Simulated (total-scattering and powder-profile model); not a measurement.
# When intensities mislead: texture in LiCr₄InS₈

LiCr₄InS₈ (space group R3m, No. 160), a = 7.139 Å and c = 18.111 Å (computed by DFT). The lines were simulated for Cu Kα₁ and Kα₂ radiation, once for crystallites that point in all directions alike and once for a sample with a preferred orientation. Lines that stand closer than their width are drawn as one, and each pattern is scaled to its own strongest.

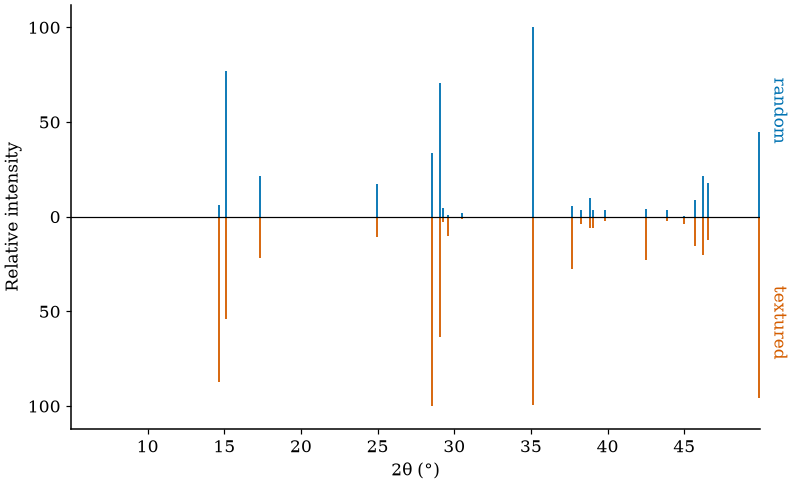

The clearest sign is the peak at 14.7°, (003): 6 % of the strongest in the random powder, 87 % in the textured one. The texture follows the March–Dollase function with parameter 0.5, under 1: crystallites lie mostly with (001) planes (on hexagonal axes) parallel to the sample's surface, as plates do, and reflections of planes near to them gain. Whether LiCr₄InS₈ takes this structure at room conditions isn't tested here.
